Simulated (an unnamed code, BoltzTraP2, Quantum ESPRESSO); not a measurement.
## KF: band edges in two programs

Wanted: the same band-edge quantities of KF from two programs at one cell.

Program: Quantum ESPRESSO 7.5 and the unnamed code. Level of theory: DFT LDA, scalar-relativistic, plane waves, GBRV ultrasoft pseudopotentials, in the first sound run; inputs show where later runs differ. Results are calculated unless marked as measured.

### Step 1. Set-up

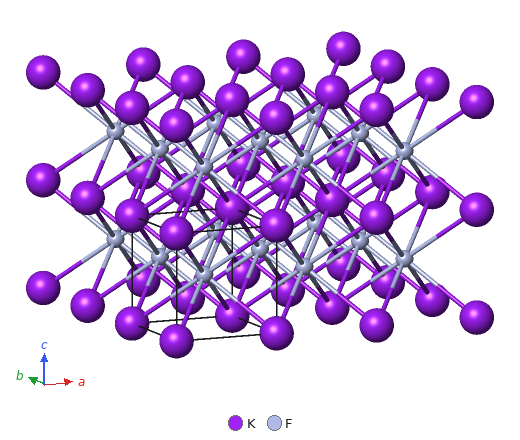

Start, viewed slightly off an axis; potassium purple, fluorine light blue. 3×3×2 cells are drawn. Some periodic images of atoms are drawn too.

As a file:

```cif
data_structure
_symmetry_space_group_name_H-M 'P 1'
_symmetry_Int_Tables_number 1
_cell_length_a 3.0829
_cell_length_b 3.0829
_cell_length_c 3.0829
_cell_angle_alpha 90.000
_cell_angle_beta 90.000
_cell_angle_gamma 90.000
_cell_volume 29.30
loop_
_atom_site_label
_atom_site_type_symbol
_atom_site_fract_x
_atom_site_fract_y
_atom_site_fract_z
_atom_site_occupancy
K1 K 0.00000 0.00000 0.00000 1
F2 F 0.50000 0.50000 0.50000 1
```

### Step 2. Ground state, Quantum ESPRESSO

The self-consistent density of the unstrained cell, on which its band runs build.

scf.in

```
&control
   calculation = 'scf'
   prefix = 'x'
   outdir = './tmp'
   pseudo_dir = './pseudo'
   tprnfor = .true.
   tstress = .true.
/
&system
   ibrav = 0
   nat = 2
   ntyp = 2
   ecutwfc = 45.0
   ecutrho = 270.0
   occupations = 'fixed'
   nbnd = 10
/
&electrons
   conv_thr = 1.0d-12
   mixing_beta = 0.7
   electron_maxstep = 100
/
ATOMIC_SPECIES
 K      39.0983  K.upf
 F      18.9984  F.upf
CELL_PARAMETERS angstrom
     3.082856486    0.000000000    0.000000000
     0.000000000    3.082856486    0.000000000
     0.000000000    0.000000000    3.082856486
ATOMIC_POSITIONS crystal
 K      0.000000000   0.000000000   0.000000000
 F      0.500000000   0.500000000   0.500000000
K_POINTS automatic
 6 6 6 0 0 0
```

Command:

```console
$ OMP_NUM_THREADS=1 mpirun -n 4 pw.x -nk 4 -in scf.in > scf.out
```

The program printed:

```text
Program PWSCF v.7.5

     This program is part of the open-source Quantum ESPRESSO suite
     for quantum simulation of materials; please cite
         "P. Giannozzi et al., J. Phys.:Condens. Matter 21 395502 (2009);
         "P. Giannozzi et al., J. Phys.:Condens. Matter 29 465901 (2017);
         "P. Giannozzi et al., J. Chem. Phys. 152 154105 (2020);
     in publications or presentations arising from this work. More details at

     Message from routine setup:
     using ibrav=0 with symmetry is DISCOURAGED, use correct ibrav instead

     G-vector sticks info
     --------------------
     sticks:   dense  smooth     PW     G-vecs:    dense   smooth      PW
     Sum         733     489    161                14795     8121    1503

     Using Slab Decomposition

     bravais-lattice index     =            0
     lattice parameter (alat)  =       5.8258  a.u.
     unit-cell volume          =     197.7227 (a.u.)^3
     number of atoms/cell      =            2
     number of atomic types    =            2
     number of electrons       =        16.00
     number of Kohn-Sham states=           10
     kinetic-energy cutoff     =      45.0000  Ry
     charge density cutoff     =     270.0000  Ry
     scf convergence threshold =      1.0E-12
     mixing beta               =       0.7000
     number of iterations used =            8  plain     mixing
     Exchange-correlation=  SLA  PZ   NOGX NOGC
                           (   1   1   0   0   0   0   0)

     celldm(1)=   5.825754  celldm(2)=   0.000000  celldm(3)=   0.000000
     celldm(4)=   0.000000  celldm(5)=   0.000000  celldm(6)=   0.000000

     crystal axes: (cart. coord. in units of alat)
               a(1) = (   1.000000   0.000000   0.000000 )
               a(2) = (   0.000000   1.000000   0.000000 )
               a(3) = (   0.000000   0.000000   1.000000 )

     reciprocal axes: (cart. coord. in units 2 pi/alat)
               b(1) = (  1.000000  0.000000  0.000000 )
               b(2) = (  0.000000  1.000000  0.000000 )
               b(3) = (  0.000000  0.000000  1.000000 )

     PseudoPot. # 1 for K  read from file:
     ./pseudo/K.upf
     Pseudo is Ultrasoft + core correction, Zval =  9.0
     Using radial grid of  841 points,  6 beta functions with:
                l(1) =   0
                l(2) =   0
                l(3) =   1
                l(4) =   1
                l(5) =   2
                l(6) =   2
     Q(r) pseudized with  6 coefficients,  rinner =    1.500   1.500   1.500
                                                       1.500   1.500

     PseudoPot. # 2 for F  read from file:
     ./pseudo/F.upf
     Pseudo is Ultrasoft, Zval =  7.0
     Using radial grid of  799 points,  4 beta functions with:
                l(1) =   0
                l(2) =   0
                l(3) =   1
                l(4) =   1
     Q(r) pseudized with  8 coefficients,  rinner =    0.950   0.950   0.950

     atomic species   valence    mass     pseudopotential
     K                 9.00    39.09830     K ( 1.00)
     F                 7.00    18.99840     F ( 1.00)

     48 Sym. Ops., with inversion, found

   Cartesian axes

     site n.     atom                  positions (alat units)
         1        K      tau(   1) = (   0.0000000   0.0000000   0.0000000  )
         2        F      tau(   2) = (   0.5000000   0.5000000   0.5000000  )

     number of k points=    20
                       cart. coord. in units 2pi/alat
        k(    1) = (   0.0000000   0.0000000   0.0000000), wk =   0.0092593
        k(    2) = (   0.0000000   0.0000000   0.1666667), wk =   0.0555556
        k(    3) = (   0.0000000   0.0000000   0.3333333), wk =   0.0555556
        k(    4) = (   0.0000000   0.0000000  -0.5000000), wk =   0.0277778
        k(    5) = (   0.0000000   0.1666667   0.1666667), wk =   0.1111111
        k(    6) = (   0.0000000   0.1666667   0.3333333), wk =   0.2222222
        k(    7) = (   0.0000000   0.1666667  -0.5000000), wk =   0.1111111
        k(    8) = (   0.0000000   0.3333333   0.3333333), wk =   0.1111111
        k(    9) = (   0.0000000   0.3333333  -0.5000000), wk =   0.1111111
        k(   10) = (   0.0000000  -0.5000000  -0.5000000), wk =   0.0277778
        k(   11) = (   0.1666667   0.1666667   0.1666667), wk =   0.0740741
        k(   12) = (   0.1666667   0.1666667   0.3333333), wk =   0.2222222
        k(   13) = (   0.1666667   0.1666667  -0.5000000), wk =   0.1111111
        k(   14) = (   0.1666667   0.3333333   0.3333333), wk =   0.2222222
        k(   15) = (   0.1666667   0.3333333  -0.5000000), wk =   0.2222222
        k(   16) = (   0.1666667  -0.5000000  -0.5000000), wk =   0.0555556
        k(   17) = (   0.3333333   0.3333333   0.3333333), wk =   0.0740741
        k(   18) = (   0.3333333   0.3333333  -0.5000000), wk =   0.1111111
        k(   19) = (   0.3333333  -0.5000000  -0.5000000), wk =   0.0555556
        k(   20) = (  -0.5000000  -0.5000000  -0.5000000), wk =   0.0092593

     Dense  grid:    14795 G-vectors     FFT dimensions: (  32,  32,  32)

     Smooth grid:     8121 G-vectors     FFT dimensions: (  25,  25,  25)

     Initial potential from superposition of free atoms

     starting charge      15.4972, renormalised to      16.0000
     Starting wfcs are   12 randomized atomic wfcs

     per-process dynamical memory:    17.3 Mb

     Self-consistent Calculation

     iteration #  1     ecut=    45.00 Ry     beta= 0.70
     Davidson diagonalization with overlap
     ethr =  1.00E-02,  avg # of iterations =  6.1

     Threshold (ethr) on eigenvalues was too large:
     Diagonalizing with lowered threshold

     Davidson diagonalization with overlap
     ethr =  9.15E-04,  avg # of iterations =  3.3

     total energy              =    -105.71595583 Ry
     estimated scf accuracy    <       0.12249731 Ry

     iteration #  2     ecut=    45.00 Ry     beta= 0.70
     Davidson diagonalization with overlap
     ethr =  7.66E-04,  avg # of iterations =  4.2

     total energy              =    -105.74424747 Ry
     estimated scf accuracy    <       0.06891833 Ry

     iteration #  3     ecut=    45.00 Ry     beta= 0.70
     Davidson diagonalization with overlap
     ethr =  4.31E-04,  avg # of iterations =  3.0

     total energy              =    -105.76148125 Ry
     estimated scf accuracy    <       0.00267467 Ry

     iteration #  4     ecut=    45.00 Ry     beta= 0.70
     Davidson diagonalization with overlap
     ethr =  1.67E-05,  avg # of iterations =  7.4

     total energy              =    -105.76274709 Ry
     estimated scf accuracy    <       0.00007396 Ry

     iteration #  5     ecut=    45.00 Ry     beta= 0.70
     Davidson diagonalization with overlap
     ethr =  4.62E-07,  avg # of iterations =  6.0

     total energy              =    -105.76280398 Ry
     estimated scf accuracy    <       0.00001832 Ry

     iteration #  6     ecut=    45.00 Ry     beta= 0.70
     Davidson diagonalization with overlap
     ethr =  1.15E-07,  avg # of iterations =  3.9

     total energy              =    -105.76281005 Ry
     estimated scf accuracy    <       0.00000550 Ry

     iteration #  7     ecut=    45.00 Ry     beta= 0.70
     Davidson diagonalization with overlap
     ethr =  3.44E-08,  avg # of iterations =  2.9

     total energy              =    -105.76281164 Ry
     estimated scf accuracy    <       0.00000011 Ry

     iteration #  8     ecut=    45.00 Ry     beta= 0.70
     Davidson diagonalization with overlap
     ethr =  6.90E-10,  avg # of iterations =  5.2

     total energy              =    -105.76281180 Ry
     estimated scf accuracy    <          1.6E-09 Ry

     iteration #  9     ecut=    45.00 Ry     beta= 0.70
     Davidson diagonalization with overlap
     ethr =  9.97E-12,  avg # of iterations =  5.3

     total energy              =    -105.76281180 Ry
     estimated scf accuracy    <          6.8E-10 Ry

     iteration # 10     ecut=    45.00 Ry     beta= 0.70
     Davidson diagonalization with overlap
     ethr =  4.27E-12,  avg # of iterations =  2.8

     End of self-consistent calculation

          k = 0.0000 0.0000 0.0000 (  1021 PWs)   bands (ev):

   -22.5305 -14.9164  -5.4692  -5.4692  -5.4692   3.7110   3.7110   3.7110
    10.9174  11.9704

          k = 0.0000 0.0000 0.1667 (   993 PWs)   bands (ev):

   -22.4682 -14.9466  -5.7362  -5.4194  -5.4194   3.2656   3.6567   3.6567
    11.7182  12.2208

          k = 0.0000 0.0000 0.3333 (  1000 PWs)   bands (ev):

   -22.3390 -15.0168  -6.2163  -5.3177  -5.3177   2.5101   3.5419   3.5419
    12.8156  13.2074

          k = 0.0000 0.0000-0.5000 (  1020 PWs)   bands (ev):

   -22.2719 -15.0572  -6.4326  -5.2657  -5.2657   2.1774   3.4812   3.4812
    13.1839  13.9737

          k = 0.0000 0.1667 0.1667 (   995 PWs)   bands (ev):

   -22.4092 -14.9565  -5.8079  -5.6265  -5.3739   3.1114   3.5068   3.6297
    12.2697  12.7870

          k = 0.0000 0.1667 0.3333 (  1010 PWs)   bands (ev):

   -22.2874 -14.9841  -6.2688  -5.6693  -5.2806   2.6554   3.4030   3.5701
    13.0456  13.7082

          k = 0.0000 0.1667-0.5000 (  1010 PWs)   bands (ev):

   -22.2242 -15.0022  -6.4988  -5.6684  -5.2329   2.4344   3.3628   3.5373
    13.3716  14.5672

          k = 0.0000 0.3333 0.3333 (  1009 PWs)   bands (ev):

   -22.1812 -14.9199  -6.4295  -6.2518  -5.2049   2.8485   3.2045   3.6255
    13.0872  13.4894

          k = 0.0000 0.3333-0.5000 (  1008 PWs)   bands (ev):

   -22.1266 -14.8886  -6.6406  -6.3881  -5.1663   2.8817   3.1648   3.6526
    13.0300  13.1939

          k = 0.0000-0.5000-0.5000 (  1024 PWs)   bands (ev):

   -22.0766 -14.8299  -6.7162  -6.7162  -5.1330   3.0838   3.0838   3.7120
    12.4441  13.0556

          k = 0.1667 0.1667 0.1667 (   997 PWs)   bands (ev):

   -22.3531 -14.9525  -5.7472  -5.7472  -5.5805   3.1422   3.4265   3.4265
    12.9239  13.4774

          k = 0.1667 0.1667 0.3333 (  1010 PWs)   bands (ev):

   -22.2374 -14.9501  -6.2755  -5.6506  -5.6215   2.7874   3.2565   3.4732
    13.8484  13.9037

          k = 0.1667 0.1667-0.5000 (  1006 PWs)   bands (ev):

   -22.1776 -14.9522  -6.5264  -5.6758  -5.5564   2.5793   3.1667   3.5435
    14.1750  14.3502

          k = 0.1667 0.3333 0.3333 (  1008 PWs)   bands (ev):

   -22.1347 -14.8827  -6.3492  -6.2364  -5.5540   2.8526   3.0522   3.3774
    13.7708  14.2485

          k = 0.1667 0.3333-0.5000 (  1002 PWs)   bands (ev):

   -22.0820 -14.8493  -6.5906  -6.3128  -5.5066   2.8032   2.9412   3.4184
    13.4725  14.2544

          k = 0.1667-0.5000-0.5000 (  1016 PWs)   bands (ev):

   -22.0331 -14.7963  -6.6276  -6.6276  -5.4568   2.8904   2.8904   3.3055
    13.0632  14.1595

          k = 0.3333 0.3333 0.3333 (  1009 PWs)   bands (ev):

   -22.0396 -14.8072  -6.2218  -6.1810  -6.1810   2.7346   2.7346   3.0278
    14.2760  15.2879

          k = 0.3333 0.3333-0.5000 (  1008 PWs)   bands (ev):

   -21.9908 -14.7689  -6.4904  -6.1972  -6.0924   2.5691   2.6062   2.9309
    14.1593  15.0226

          k = 0.3333-0.5000-0.5000 (  1016 PWs)   bands (ev):

   -21.9442 -14.7279  -6.4403  -6.4403  -6.0590   2.4915   2.4915   2.6000
    14.2377  15.0431

          k =-0.5000-0.5000-0.5000 (   968 PWs)   bands (ev):

   -21.8987 -14.6932  -6.3405  -6.3405  -6.3405   2.2857   2.2857   2.2857
    14.8163  14.8163

     highest occupied, lowest unoccupied level (ev):     3.7120   10.9174

!    total energy              =    -105.76281180 Ry
     estimated scf accuracy    <          1.5E-13 Ry

     The total energy is the sum of the following terms:
     one-electron contribution =     -30.54146039 Ry
     hartree contribution      =      23.64641372 Ry
     xc contribution           =     -18.20995345 Ry
     ewald contribution        =     -80.65781169 Ry

     convergence has been achieved in  10 iterations

     Forces acting on atoms (cartesian axes, Ry/au):

     atom    1 type  1   force =     0.00000000    0.00000000    0.00000000
     atom    2 type  2   force =     0.00000000    0.00000000    0.00000000

     Total force =     0.000000     Total SCF correction =     0.000000

     Computing stress (Cartesian axis) and pressure

          total   stress  (Ry/bohr**3)                   (kbar)     P=       -3.51
  -0.00002387   0.00000000   0.00000000           -3.51        0.00        0.00
   0.00000000  -0.00002387   0.00000000            0.00       -3.51        0.00
   0.00000000   0.00000000  -0.00002387            0.00        0.00       -3.51

     Writing all to output data dir ./tmp/x.save/ :
     XML data file, charge density, pseudopotentials, collected wavefunctions

   JOB DONE.
```

Run time: 1.8 s. Hardware: 4 MPI ranks of Arm Neoverse V2, shared host; peak memory 0.08 GiB; 7 s of CPU time.

A gap read on the k-mesh alone can miss the band edges.

Numbers from this step:

```yaml
free_energy: -1438.9764 eV
energy_per_atom: -719.4882 eV
volume_per_atom: 14.65 Å³
pressure: -0.351 GPa
gap_on_the_ground_state_mesh: 7.205 eV
```

At this level the gap is 7.21 eV on the k-mesh of the self-consistent run, which can miss the band edges.

(Continued in part 2 of 4.)

[Launcher and loader lines and one remark on files are left out of these logs.]

[Logs are printed without paths, hosts, clocks, repeated set-up lines and the standing remarks that a program may print on its own settings, such as how far it seeks lower states.]

[Hosts, paths, dates, database ids (printed as entryN), source tags and the programs' standing remarks are cut or masked in the printed files.]
